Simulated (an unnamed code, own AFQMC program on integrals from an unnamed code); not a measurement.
# CH₂Si (triplet): quantum Monte Carlo beside coupled cluster at distance Si1–C2 = 2.471 Å, cc-pVDZ, part 2 of 2

unnamed code, Gaussian basis, and an in-house AFQMC program on its integrals; all values are calculated; cc-pVDZ, frozen cores. Earlier steps stand in the parts before.

## 12. CCSDT(Q) on ROHF

Contents of in.yaml:

```yaml
crystal:
  periodic: [false, false, false]
  atoms:
    - {symbol: Si, position_ang: [0.000000, 0.000000, 0.663104]}
    - {symbol: C, position_ang: [0.000000, 0.000000, -1.807896]}
    - {symbol: H, position_ang: [0.000000, 1.212489, 1.533080]}
    - {symbol: H, position_ang: [0.000000, -1.212489, 1.533080]}
basis:
  gaussian: {orbitals: cc-pVDZ}
magnetization: {spin_polarized: false, initial_magnetization: 2}
correlation: {method: ccsdt_q, electrons: outside_noble_gas}
```

Started as:

```
> dft run in.yaml --threads 1 --pin off --events-out ev --progress --plain --max-ram 1382MiB
```

Log, shortened:

```text
Functional definition: HF
  name "HF"
  cite "Fock, Z. Phys. 61, 126 (1930) doi:10.1007/BF01340294"
  parent pbe
[...]
778 factors; integrals over basis functions are off by at most 2.0e-7 eV
[...]
mean field -8917.44375584 eV, -327.7100135666 hartree, gradient 2.1e-6 eV, S^2 2.000000; 18 other end points of the search recorded, 0 dependent functions left out
[...]
determinant -8917.44375584 eV, -327.7100135666 hartree, with singles and doubles -8923.21447373 eV, -327.9220835376 hartree
determinant -8916.89719298 eV, -327.6899277519 hartree, with singles and doubles -8923.14137548 eV, -327.9193972264 hartree
determinant -8916.88311876 eV, -327.6894105338 hartree, with singles and doubles -8923.16836235 eV, -327.9203889755 hartree
determinant -8916.50660687 eV, -327.6755739771 hartree, with singles and doubles -8922.48342635 eV, -327.8952180419 hartree
[...]
determinant -8917.44375584 eV, -327.7100135666 hartree, with singles and doubles -8923.24123218 eV, -327.9230668923 hartree
determinant -8916.89719298 eV, -327.6899277519 hartree, with singles and doubles -8923.16093244 eV, -327.9201159316 hartree
determinant -8916.88311876 eV, -327.6894105338 hartree, with singles and doubles -8923.17728008 eV, -327.9207166960 hartree
[...]
6 core orbitals not correlated: weight in the atoms' cores, before any rotation towards them, 1.000 or more for the frozen orbitals, at most 0.000 for the correlated occupied ones
reference -8916.88311876 eV, -327.6894105338 hartree; 6, 4 occupied and 30, 32 virtual orbitals, 778 factors
second order -5.01740269 eV of doubles, -0.08265013 eV of singles
cycle   1  -5.78132731 eV  change   -8.0e-1 eV  update   1.2e-1
[...]
cycle  27  -6.72615482 eV  change    1.2e-7 eV  update   2.3e-7
perturbative correction -0.03254172 eV, -0.0011958863 hartree
WARN: these amplitudes may be one of several solutions (largest doubles amplitude 0.19, level shift 0.57 eV)
Total energy: -8923.64181530 eV, -327.9377880506 hartree
```

Wall time 37 s (1 thread of Intel Xeon Platinum 8259CL at 2.50GHz (Skylake/Cascade Lake), shared host); peak memory 0.27 GiB.

From the report: correlation -6.7587 eV; T1 0.062; largest double amplitude 0.19. The report flags that the cluster equations may have other roots.

## 13. Phaseless AFQMC, CISD trial on ROHF

It reads the integrals that the CCSD(T) run on this determinant wrote.

Started as:

```
> afqmc ham --method phaseless --trial cisd --walkers 60 --populations 1 --least-time 40 --time-step 0.005 --steps-per-block 50 --equilibration-blocks 40 --max-blocks 300 --target-error 0.00076 --factor-cut 1e-05 --start spin_pure --seed 2232 --release-times 0.24,0.51,0.99,1.62,2.4 --release-step 0.03 --release-every 4 --taylor-order 6
```

Log:

```text
orbitals 36  electrons 6 4  factors 257 of 402
reference energy -327.68940925 Eh
CCSD correlation -0.23130597 Eh in 17 cycles, weight of the determinant in the CISD state 0.7917
energy of the start -327.920715 Eh
 block  time / (1/Eh)  mean weight  energy / Eh
     1     0.250  1.0000  -327.917650
     2     0.500  1.0005  -327.917510
     3     0.750  1.0011  -327.918887
     4     1.000  1.0005  -327.923171
     5     1.250  0.9996  -327.921091
     6     1.500  1.0022  -327.924465
     7     1.750  0.9991  -327.922330
     8     2.000  1.0001  -327.926008
     9     2.250  0.9995  -327.925536
    10     2.500  1.0029  -327.923526
    17     4.250  1.0004  -327.939676
    25     6.250  1.0013  -327.942213
    33     8.250  1.0004  -327.929119
    41    10.250  1.0015  -327.939433
    49    12.250  0.9998  -327.927887
    57    14.250  0.9998  -327.927543
    65    16.250  0.9982  -327.919951
    73    18.250  1.0023  -327.945568
    81    20.250  0.9998  -327.941862
    89    22.250  0.9989  -327.935089
    97    24.250  1.0006  -327.920535
   105    26.250  0.9980  -327.931679
   113    28.250  1.0008  -327.926341
   121    30.250  0.9975  -327.929512
   129    32.250  1.0005  -327.935429
   137    34.250  1.0022  -327.938366
   145    36.250  0.9995  -327.944210
   153    38.250  1.0006  -327.934674
   161    40.250  0.9995  -327.940706
   169    42.250  1.0010  -327.929917
   177    44.250  1.0008  -327.926817
   185    46.250  1.0005  -327.934707
   193    48.250  0.9990  -327.929889
   201    50.250  0.9985  -327.928403
   209    52.250  1.0009  -327.925423
   217    54.250  1.0000  -327.925369
   225    56.250  0.9995  -327.937387
   233    58.250  1.0019  -327.937821
   241    60.250  0.9988  -327.945423
   249    62.250  0.9998  -327.946067
   257    64.250  0.9996  -327.937013
   265    66.250  0.9993  -327.927553
   273    68.250  0.9987  -327.932993
   281    70.250  0.9979  -327.932503
   289    72.250  0.9995  -327.930556
   297    74.250  0.9991  -327.926442
   305    76.250  0.9984  -327.933668
   313    78.250  0.9978  -327.929479
   321    80.250  0.9966  -327.933325
   329    82.250  0.9987  -327.930666
   337    84.250  1.0008  -327.925922
blocks merged  error / Eh  count
     1  0.000370  300
     2  0.000478  150
     4  0.000592  75
     8  0.000714  37
    16  0.000878  18
    32  0.000730  9
released: time / (1/Eh)  energy / Eh  error  mean overlap
  0.24  -327.933298  0.000961  0.9961
  0.51  -327.933842  0.000734  0.9975
  0.99  -327.934838  0.000807  1.0026
  1.62  -327.936217  0.001080  0.9855
  2.40  -327.935630  0.000974  0.9855
energy -327.932030 +/- 0.000878 Eh
```

Energy -8923.4851 ± 0.0239 eV. Caveats: constraint bias not in the error; other roots.

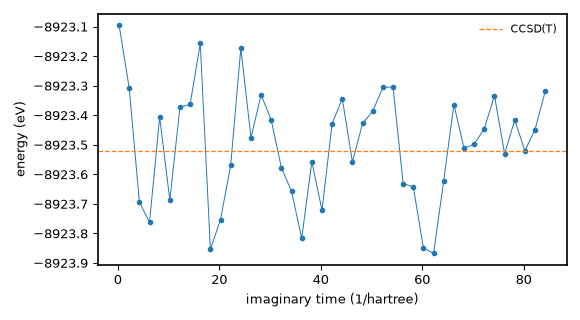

Block energies along the walk.

## 14. Phaseless AFQMC, single-determinant trial on ROHF

It reads the integrals that the CCSD(T) run on this determinant wrote.

Started as:

```
> afqmc ham --method phaseless --trial hf --walkers 120 --populations 1 --least-time 40 --time-step 0.005 --steps-per-block 20 --equilibration-blocks 160 --max-blocks 600 --target-error 0.00228 --factor-cut 1e-05 --start spin_pure --seed 7681 --taylor-order 6
```

Log:

```text
orbitals 36  electrons 6 4  factors 257 of 402
reference energy -327.68940925 Eh
CCSD correlation -0.23130597 Eh in 17 cycles, weight of the determinant in the CISD state 0.7917
energy of the start -327.689411 Eh
 block  time / (1/Eh)  mean weight  energy / Eh
     1     0.100  1.0005  -327.723373
     2     0.200  1.0005  -327.755188
     3     0.300  1.0001  -327.776651
     4     0.400  1.0019  -327.795982
     5     0.500  1.0009  -327.807883
     6     0.600  1.0009  -327.818128
     7     0.700  1.0018  -327.829474
     8     0.800  1.0007  -327.844233
     9     0.900  1.0002  -327.856299
    10     1.000  1.0013  -327.859029
    20     2.000  1.0018  -327.936030
    39     3.900  0.9999  -327.917342
    58     5.800  0.9979  -327.922443
    77     7.700  0.9993  -327.891040
    96     9.600  1.0029  -327.935258
   115    11.500  1.0034  -327.940917
   134    13.400  1.0008  -327.895616
   153    15.300  0.9999  -327.919122
   172    17.200  0.9989  -327.934400
   191    19.100  1.0000  -327.928238
   210    21.000  1.0007  -327.880982
   229    22.900  0.9996  -327.890737
   248    24.800  1.0006  -327.904415
   267    26.700  0.9997  -327.902669
   286    28.600  1.0014  -327.909137
   305    30.500  1.0003  -327.945525
   324    32.400  0.9987  -327.888928
   343    34.300  1.0003  -327.895596
   362    36.200  0.9993  -327.931029
   381    38.100  1.0002  -327.906200
   400    40.000  0.9992  -327.910735
   419    41.900  1.0016  -327.897323
   438    43.800  1.0005  -327.916498
   457    45.700  1.0005  -327.900140
   476    47.600  0.9980  -327.924912
   495    49.500  0.9992  -327.943425
   514    51.400  1.0017  -327.908520
   533    53.300  1.0006  -327.946127
   552    55.200  1.0021  -327.933157
   571    57.100  1.0007  -327.891838
   590    59.000  1.0010  -327.912813
   609    60.900  1.0005  -327.901828
   628    62.800  1.0000  -327.884692
   647    64.700  1.0022  -327.952734
   666    66.600  1.0005  -327.949754
   685    68.500  0.9985  -327.888521
   704    70.400  0.9996  -327.941843
   723    72.300  0.9918  -327.905008
   742    74.200  0.9992  -327.912309
blocks merged  error / Eh  count
     1  0.000835  600
     2  0.001121  300
     4  0.001503  150
     8  0.001975  75
    16  0.002355  37
    32  0.002565  18
    64  0.003471  9
energy -327.918815 +/- 0.002565 Eh
```

Hardware: 1 thread of Intel Xeon Platinum 8259CL at 2.50GHz (Skylake/Cascade Lake), shared host.

Energy -8923.1255 ± 0.0698 eV. Caveats: constraint bias not in the error; other roots. The error still grows with block length (0.0641 to 0.0945 eV), so the bar may be too small.

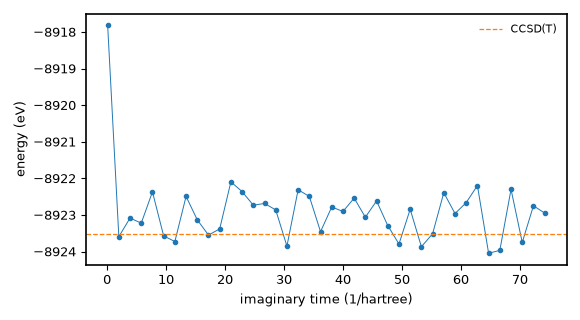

Block energies along the walk.

## 15. All levels side by side

On the UHF determinant, counted from CCSDT(Q) (a yardstick, not exact):

```tsv
level	energy (eV)	from CCSDT(Q) (kcal/mol)	statistical error (kcal/mol)
HF	-8917.6342	+138.81	
MP2	-8921.7304	+44.35	
CCSD	-8923.2141	+10.13	
CCSD(T)	-8923.4699	+4.24	
CCSDT(Q)	-8923.6535	0.00	
Phaseless AFQMC, CISD trial, step 0.005, 60 walkers	-8923.5880	+1.51	0.66
```

On the ROHF determinant, counted from CCSDT(Q) (a yardstick, not exact):

```tsv
level	energy (eV)	from CCSDT(Q) (kcal/mol)	statistical error (kcal/mol)
HF	-8916.8831	+155.86	
MP2	-8921.9831	+38.25	
CCSD	-8923.1772	+10.71	
CCSD(T)	-8923.5192	+2.83	
CCSDT(Q)	-8923.6418	0.00	
Phaseless AFQMC, CISD trial, step 0.005, 60 walkers	-8923.4851	+3.61	0.55
Phaseless AFQMC, single-determinant trial, step 0.005, 120 walkers	-8923.1255	+11.91	1.61
```

The functionals' totals stand on their own zeros and serve differences with other points: PBE -8933.755 eV; r2SCAN -8937.821 eV; PBE0 -8934.377 eV; B3LYP -8939.852 eV; wB97M-V -8937.800 eV; B2PLYP -8934.397 eV.

## 16. Outcome

This closing draws on all 2 parts.

| quantity | value |
| --- | --- |
| CCSD(T) on UHF from CCSDT(Q) | +4.24 kcal/mol |
| Phaseless AFQMC, CISD trial on UHF from CCSDT(Q) | +1.51 ± 0.66 kcal/mol |
| CCSD(T) on ROHF from CCSDT(Q) | +2.83 kcal/mol |
| Phaseless AFQMC, CISD trial on ROHF from CCSDT(Q) | +3.61 ± 0.55 kcal/mol |
| Phaseless AFQMC, single-determinant trial on ROHF from CCSDT(Q) | +11.91 ± 1.61 kcal/mol |

In words: On UHF the phaseless walk with the CISD trial lies +1.51 kcal/mol from CCSDT(Q), within three error bars. On ROHF the phaseless walk with the CISD trial lies +3.61 kcal/mol from CCSDT(Q), 7 times its error bar. A single-determinant trial moves the result by +8.29 kcal/mol. Error bars are statistical and leave out the constraint, the time step and what remains of the start.
